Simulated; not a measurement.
Consider Li₃Pt.

Space group I4/mmm; the calculation finds a residual pressure of about −4 GPa at this fixed cell. The cell comes from a database of computed structures, not from a measurement.

Input

```
crystal:
  lattice:
    - [3.92855, 0.0, 0.0]
    - [0.0, 3.92855, 0.0]
    - [-1.964275, -1.964275, 3.640298]
  atoms:
    - { symbol: Li, position: [0.25, 0.75, 0.5] }
    - { symbol: Li, position: [0.75, 0.25, 0.5] }
    - { symbol: Li, position: [0.5, 0.5, 0.0] }
    - { symbol: Pt, position: [0.0, 0.0, 0.0] }
basis:
  ecutwfc: 420
  fft_grid_basis: typed
kpoints:
  mp_grid: { grid: [10, 10, 10] }
hamiltonian:
  xc: lda
  pseudopotentials: { kind: paw }
scf:
  occupations: { method: gaussian, width: 0.05 }
output:
  forces: true
  stress: true
  eigenvalues: true
  bader: true
  write_density: true
  volumetric_format: npy
  elf: true
```

Launched as:

```sh
dft run input.yaml --threads 1 --pin off --max-ram 2560MiB --backend cpu --events-out ev --progress --plain --runs-dir out
```

The picture shows the conventional cell (a = 3.93 Å, b = 3.93 Å, c = 7.28 Å, α = 90.00°, β = 90.00°, γ = 90.00°).

Method: DFT LDA, scalar-relativistic, plane waves, PAW.

How does the converged density differ from a superposition of free atoms?

Li–Li (2.68 Å): Δρ is −0.009 e/Å³ at the midpoint.
- Li–Pt (2.68 Å): Δρ is +0.03 e/Å³ at the midpoint.
- Over the whole cell, outside the masked cores, the largest gain, 0.03 e/Å³, lies 1.3 Å from a platinum nucleus and 1.4 Å from a lithium one, and the largest loss lies at the edge of the masked core of Pt.
- The rearranged charge, half the integral of |Δρ|, is about 0.10 e an atom.
- Bader charges: Li +0.81 and Pt −2.43 e. Among metals such charges hang on how the charge between the atoms is shared out.

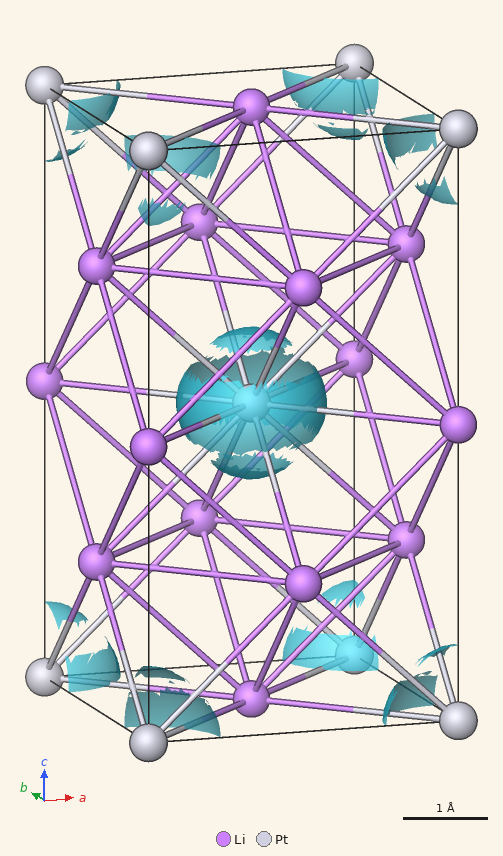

Computed deformation density: cyan surfaces at −0.03, none at +0.03 e/Å³, in the conventional cell seen slightly off an axis (the regions close to the nuclei are left out).

Cores are masked to 0.8 Å (Li) and 0.9 Å (Pt).

Core electrons are frozen (PAW), so the fields are smoothed inside the atomic spheres.

Run time: 40 s on 1 thread of Arm Neoverse N1, with other jobs on the host, peak memory 0.36 GiB.
